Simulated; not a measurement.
**Dielectric function and optical constants of RbScS2**

Wanted: where RbScS2 starts to absorb, how strongly, and its refractive index.

Program: an electronic-structure code. Level of theory: DFT, PBE, plane-wave PAW, default files, scalar-relativistic, independent-particle optical response without local fields. Results are calculated unless marked as measured.

## (1) The starting structure

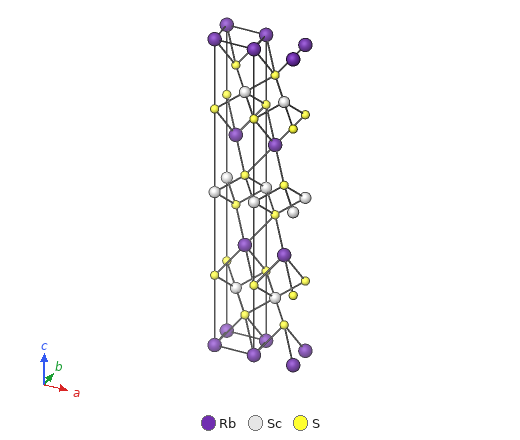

Start, viewed slightly off an axis; rubidium purple, scandium white, sulfur yellow. 2×1×1 cells are drawn. This picture shows the conventional cell, with its axes. Bonds to atoms that aren't drawn are left out. Some periodic images of atoms are drawn too.

As a file:

```cif
data_structure
_symmetry_space_group_name_H-M 'P 1'
_symmetry_Int_Tables_number 1
_cell_length_a 7.8691
_cell_length_b 7.8691
_cell_length_c 7.8691
_cell_angle_alpha 28.169
_cell_angle_beta 28.169
_cell_angle_gamma 28.169
_cell_volume 95.93
loop_
_atom_site_label
_atom_site_type_symbol
_atom_site_fract_x
_atom_site_fract_y
_atom_site_fract_z
_atom_site_occupancy
Rb1 Rb 0.00000 0.00000 0.00000 1
Sc2 Sc 0.50000 0.50000 0.50000 1
S3 S 0.77189 0.77189 0.77189 1
S4 S 0.22811 0.22811 0.22811 1
```

## (2) Ground state and bands

First the ground state: is it a metal or has it a gap?

This step: DFT, PBE, plane-wave PAW, default files, scalar-relativistic, ground state.

The input, input.yaml:

```yaml
crystal:
  lattice:
    - [1.91495, 1.105596898, 7.552]
    - [-1.91495, 1.105596898, 7.552]
    - [0.0, -2.211193796, 7.552]
  atoms:
    - { symbol: Rb, position: [0.0, 0.0, 0.0] }
    - { symbol: Sc, position: [0.5, 0.5, 0.5] }
    - { symbol: S, position: [0.77189, 0.77189, 0.77189] }
    - { symbol: S, position: [0.22811, 0.22811, 0.22811] }
kpoints:
  mp_grid: { grid: [7, 7, 7] }
  band_path:
    path:
      - [[0.0, 0.0, 0.0], [0.5, 0.0, 0.0], [0.5, 0.1809549, -0.1809549]]
      - [[0.8190451, 0.5, 0.1809549], [0.5, 0.5, 0.5], [0.0, 0.0, 0.0], [0.34047745, 0.0, -0.34047745]]
      - [[0.65952255, 0.34047745, 0.0], [0.5, 0.5, 0.0], [0.65952255, 0.65952255, 0.1809549], [0.5, 0.5, 0.5]]
      - [[0.5, 0.0, 0.0], [0.8190451, 0.34047745, 0.34047745]]
    npoints: 6
scf:
  occupations: { method: fermi_dirac, width: 0.05 }
  n_extra_bands: 8
hamiltonian:
  xc: pbe
  pseudopotentials: { kind: paw }
output:
  forces: true
  stress: true
  populations: true
  write_bands: true
  write_density: true
  write_potential: true
  elf: true
  volumetric_format: npy
```

Started as:

```sh
$ dft run input.yaml --threads 4 --pin off --max-ram 8192MiB --backend cpu --events-out ev --progress --plain --runs-dir out
```

Numbers of over 12 decimals in the logs are rounded to 6 here.

The log of the run:

```text
basis.fft_grid_basis auto: the FFT boxes are laid along the combinations [[1, -1, 0], [0, 1, 0], [0, -1, 1]] of the cell's own vectors, 3.830, 7.869 and 3.830 Å long. The dense box has 27×54×27 points. Along the cell's own vectors, as sized, it would have 54×54×54, 4.00 times as many. Of the 12 symmetry operations that the crystal satisfies within crystal.symmetry.tolerance (time reversal apart; of a slab, those that [...]
scf.n_extra_bands = 8 over 16 filled bands (N_el = 32.0): the run solves 24 bands
Engine: dft, aarch64-unknown-linux-gnu
Pseudopotentials: kind: paw
Pseudopotential: Rb, paw, valence charge 9, recommended cutoff 420 eV (normal), Rb.paw
Pseudopotential: Sc, paw, valence charge 11, recommended cutoff 420 eV (normal), Sc.paw
Pseudopotential: S, paw, valence charge 6, recommended cutoff 420 eV (normal), S.paw
Functional definition: PBE
  parameter kappa = 0.804
  parameter beta = 0.066725
  exchange = pbe_x(kappa = kappa, mu = beta*pi^2/3)
  correlation = pbe_c(beta = beta)
Crystal: 4 atoms, lattice volume = 95.933 Å³
Basis set: ecut = 420 eV, 1885 PW (Γ), FFT grids on a1−a2, a2, −a2+a3, exchange–correlation on 54×108×54 points (8 copies of the dense FFT grid, shifted against one another)
Bands: 24, of which v1, the nominal top of the filled ones, is band 16 counted from 1 (15 counted from 0)
Symmetry: 12 space group operations
Space group: R-3m (ITA 166), of the structure as read, at distance tolerance 4.6e-5 Å
k-points: 44 of 343
Non-local potential: Rb, projectors of the file, l = 0: 3, l = 1: 2, l = 2: 2
Non-local potential: Sc, projectors of the file, l = 0: 3, l = 1: 2, l = 2: 3, l = 3: 1
Non-local potential: S, projectors of the file, l = 0: 2, l = 1: 2, l = 2: 2
PAW form: soft (Blöchl's): semilocal exchange-correlation on the pseudo side does not see the compensation charge
PAW one-centre angular grid: Rb, 110 points (default); XC on 64 Gauss nodes
PAW one-centre angular grid: Sc, 590 points (default); XC on 64 Gauss nodes
PAW one-centre angular grid: S, 110 points (default); XC on 64 Gauss nodes
Initial density: superposition of atomic densities (neutral atoms: chi_scale 0, normalization atom), corrected by the library's trained network
Initial wavefunctions: pseudopotential atomic-orbital guess
Functional: x = pbe(κ = 0.804, μ = 0.219515), c = pbe(β = 0.066725)
SCF iter   1: F=—  HF=-7214.183840 eV  |F-HF|=—  |Δ(HF+E_count)|=         —  Δρ=7.72e-4  dr2=1.05e-3  ethr=1.77e-3  ⟨swp⟩=6.4  Hψ=5642  notcnv=0  defer=6
preconditioner: auto → Resta (q_TF=auto, 2.272 Å⁻¹)  ε∞=4.0  [insulator: Δε(μ)=1.758 eV  Ē_g=10.271 eV  σ=0.050 eV  W_gap=1.00  n_scr=22 (ndim 8)  ℏωp=17.8 eV  f_vac=0.015  D(μ)=0.00/eV (n_scr^D=0)  ε∞_Penn≈4.0]
SCF iter   2: F=—  HF=-7214.183584 eV  |F-HF|=—  |Δ(HF+E_count)|=   2.56e-4  Δρ=3.23e-4  dr2=1.28e-4  ethr=3.29e-6  ⟨swp⟩=2.1  Hψ=1929  notcnv=0  defer=7
SCF iter   3: F=—  HF=-7214.183619 eV  |F-HF|=—  |Δ(HF+E_count)|=   3.49e-5  Δρ=1.79e-4  dr2=2.55e-5  ethr=3.99e-7  ⟨swp⟩=2.4  Hψ=1570  notcnv=0  defer=7
SCF iter   4: F=—  HF=-7214.183721 eV  |F-HF|=—  |Δ(HF+E_count)|=   1.01e-4  Δρ=2.64e-5  dr2=1.21e-6  ethr=7.96e-8  ⟨swp⟩=2.0  Hψ=1469  notcnv=0  defer=7
SCF iter   5: F=—  HF=-7214.183721 eV  |F-HF|=—  |Δ(HF+E_count)|=   2.52e-7  Δρ=1.02e-5  dr2=1.40e-7  ethr=3.78e-9  ⟨swp⟩=2.0  Hψ=1249  notcnv=0  defer=7
SCF iter   6: F=-7214.183721 eV  HF=-7214.183721 eV  |F-HF|=1.32e-8  |Δ(HF+E_count)|=   1.21e-7  Δρ=2.43e-6  dr2=8.45e-9  ethr=3.13e-10  ⟨swp⟩=12.8  Hψ=6765  notcnv=0
SCF 1 converged in 6 iterations: F = -7214.183721 eV  dr2 = 8.45e-9
  greatest PAW one-centre occupation: 0.998 electrons in one spin orbital (limit 2), on the Sc atom at site 1 (counted from 0), in its partial waves of l = 0
NSCF: frozen V_eff on 58 k-points
SCF converged after 6 iterations
Free energy (F): -7214.183721 eV
Harris-Foulkes:  -7214.183721 eV  (|F-HF|=1.32e-8)
Internal energy: -7214.183721 eV  (E = F + TS)
E sigma→0 (E₀):  -7214.183721 eV
Fermi energy:    7.338664 eV
--- Per-component energies (eV) ---
  E_band       = -238.257559
  E_kinetic    = 670.997602
  E_local      = -1777.158161  (includes V_loc(G=0)·N_el)
  E_nonlocal   = 309.597358
  E_hartree    = 582.613577
  E_xc         = -432.845342
  E_vxc        = -445.826872  (∫ρ·V_xc dr)
  E_paw        = -4772.976306  (= ΣΔE_a)
  E_vpaw       = -161.095623  (= ΣTr[D̂ρ^β])
  E_aug_tail   = 0.000012  (compensation charges beyond the density's cutoff)
  E_ewald      = -1794.412462
  E_smearing   = -0.000000  (= −TS)
  E_closure    = -0.000000  (closes the sum)
  Σ components = -7214.183721   (vs F -7214.183721, Δ=0.00e0)
--- Forces (eV/Å), atoms counted from 1 ---
  atom   1  Rb     0.00000000    -0.00000000     0.00000000
  atom   2  Sc    -0.00000000     0.00000000     0.00000000
  atom   3  S      0.00000000     0.00000000    -0.02257948
  atom   4  S      0.00000000    -0.00000000     0.02257948
  max |Σ_I F_I| component: 3.47e-18 eV/Å
--- Stress (GPa, compression-positive) ---
        1.485086       0.000000      -0.000000
        0.000000       1.485086       0.000000
        0.000000       0.000000       1.238482
  P = ⅓ Tr σ = 1.4029 GPa (14.029 kbar)
--- Band table (eV; the first three rows and the last of 44) ---
  k-point 0: bands = [... 12 lower, 4.7174, 6.1170, 6.4619, 6.4619, 8.9445, 8.9445, 9.0390, 10.0626, ... 4 higher]
  k-point 1: bands = [... 12 lower, 4.7667, 5.5566, 6.1254, 6.1597, 8.9041, 9.2695, 9.3601, 10.3851, ... 4 higher]
  k-point 2: bands = [... 12 lower, 4.4847, 4.8721, 5.6675, 5.8343, 8.6893, 9.6912, 9.8487, 10.3868, ... 4 higher]
  k-point 43: bands = [... 12 lower, 4.7857, 5.6547, 5.7685, 6.1216, 8.8539, 9.2673, 9.6612, 10.2766, ... 4 higher]
--- Löwdin populations: 4 sites ---
  site symbol       q [e]
     0     Rb      8.2501
     1     Sc     10.1226
     2      S      6.7340
     3      S      6.7340
  spilling = 0.004978 (of n_electrons = 32.000000)
```

Elapsed: 5.9 s, on 4 threads of Arm Neoverse V1, shared host; peak memory 0.45 GiB; 11 s of CPU time.

In the SCF lines HF is the Harris–Foulkes energy and dr2 the Hartree energy of the density residual, in eV; the loop may stop once dr2 is under the threshold and the program's other checks hold. Hψ counts applications of the Hamiltonian.

Numbers from this step:

```
free energy                  : -7214.1837 eV
Fermi energy                 : 7.339 eV
gap by band count            : 1.775 eV
electrons                    : 32
symmetry operations          : 12
pressure                     : 1.403 GPa
volume                       : 95.93 Å³
gap on the path              : 1.734 eV
least direct gap on the path : 2.483 eV
```

There is a gap, 1.73 eV on the path, so no carriers' term is needed. The cell is left with a pressure of 1.4 GPa and forces up to 0.02 eV/Å, as it stands unrelaxed at this level.

Electronic bands along the path, in eV, zero at the Fermi level; v1 is the highest filled band, c1 the lowest empty one:

| point | v4 | v3 | v2 | v1 | c1 | c2 | c3 | c4 |
| --- | --- | --- | --- | --- | --- | --- | --- | --- |
| Γ | -2.62 | -1.22 | -0.88 | -0.88 | 1.61 | 1.61 | 1.70 | 2.72 |
| L | -2.37 | -2.37 | -2.33 | -2.02 | 1.18 | 2.55 | 2.60 | 3.18 |
| B1 | -3.46 | -2.54 | -2.31 | -2.28 | 1.84 | 2.41 | 2.46 | 3.57 |
| jump to B | -3.46 | -2.54 | -2.31 | -2.28 | 1.84 | 2.41 | 2.46 | 3.57 |
| Z | -2.59 | -2.12 | -0.97 | -0.97 | 1.62 | 1.62 | 2.09 | 2.93 |
| Γ | -2.62 | -1.22 | -0.88 | -0.88 | 1.61 | 1.61 | 1.70 | 2.72 |
| X | -3.46 | -2.55 | -2.34 | -2.26 | 1.85 | 2.42 | 2.46 | 3.52 |
| jump to Q | -3.46 | -2.55 | -2.34 | -2.26 | 1.85 | 2.42 | 2.46 | 3.52 |
| F | -2.70 | -2.46 | -1.91 | -1.89 | 0.86 | 2.54 | 2.60 | 3.65 |
| P1 | -2.63 | -2.45 | -1.94 | -1.92 | 0.92 | 2.53 | 2.60 | 3.55 |
| Z | -2.59 | -2.12 | -0.97 | -0.97 | 1.62 | 1.62 | 2.09 | 2.93 |
| jump to L | -2.37 | -2.37 | -2.33 | -2.02 | 1.18 | 2.55 | 2.60 | 3.18 |
| P | -2.63 | -2.45 | -1.94 | -1.92 | 0.92 | 2.53 | 2.60 | 3.55 |

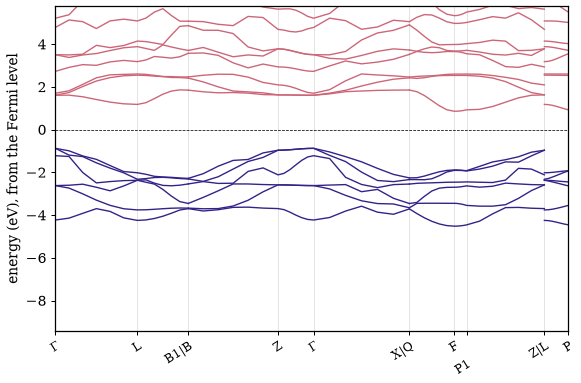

Electronic bands along the path; lines of filled and empty bands in two colours.

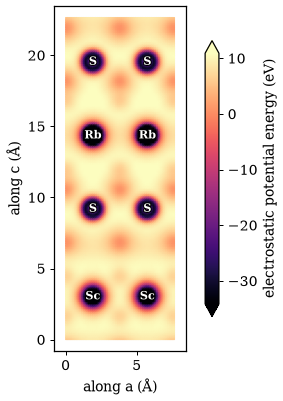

Electrostatic potential energy in the ac plane of the conventional cell at fractional y = 0.000, with atoms of Rb and Sc and S within 0.2 Å of it. With pseudopotentials it is smooth inside the atoms' cores, unlike the true potential. The map starts off the cell's origin, so that atoms lie inside it.

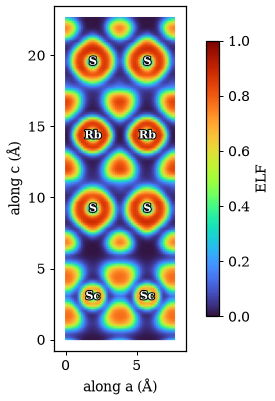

ELF in the ac plane of the conventional cell at fractional y = 0.000, with atoms of Rb and Sc and S within 0.2 Å of it. It is the smooth field of the valence electrons, not physical close to the nuclei. The map starts off the cell's origin, so that atoms lie inside it.

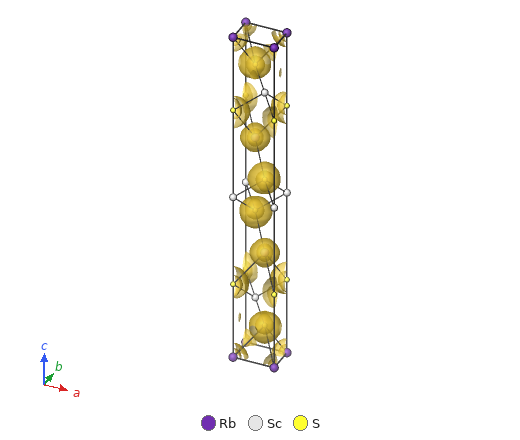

Surface of ELF = 0.8. Bonds to atoms that aren't drawn are left out.

[end of part 1 of 2]

[Logs are printed without paths, hosts, clocks, repeated set-up lines and the standing remarks that a program may print on its own settings, such as how far it seeks lower states.]

[Hosts, paths, dates, database ids (printed as entryN), source tags and the programs' standing remarks are cut or masked in the printed files.]
